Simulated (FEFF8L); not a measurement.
# Fine structure above the Er L₃ edge of ErB₂

ErB₂, hexagonal, space group P6/mmm (No. 191); a = 3.280 Å and c = 3.790 Å. The EXAFS of the Er atoms was computed with FEFF from the structure: scattering paths within 5.5 Å, amplitude factor 1. Left: the oscillations, weighted by k². Right: the size of their Fourier transform over k from 3 to 13.5 1/Å. Ticks at the foot mark the neighbours' distances.

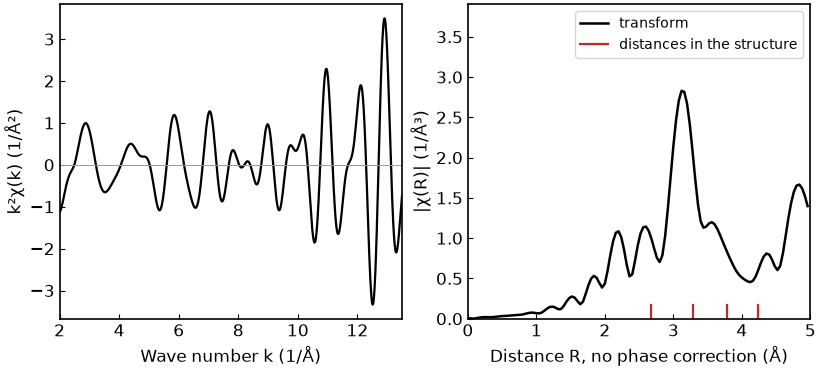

The nearest neighbours are 12 B at 2.68 Å, six Er at 3.28 Å, two Er at 3.79 Å and 12 B at 4.24 Å. The transform's peaks needn't stand at these distances: no phase correction is made, shells interfere, scattering over several neighbours adds peaks of its own, and a heavy neighbour alone can give two peaks. The highest peak lies at 3.14 Å. The curves are for 10 K; the thermal damping follows a Debye model with 440 K, an assumed value. As all pairs share one Debye temperature, stiff bonds come out too soft and soft ones too stiff.

Wall times in the study that this comes from, which may hold more runs than are used here (FEFF8L, ErB2, core hole full), all on 1 thread of AMD EPYC 7R43 (Zen 3), shared host:

| run | wall time |
| --- | --- |
| EXAFS paths | 15 s |
| EXAFS from stored paths | 0.1 s |

Each time is that of one step. Some steps read the files of earlier runs, which need not all be listed here.
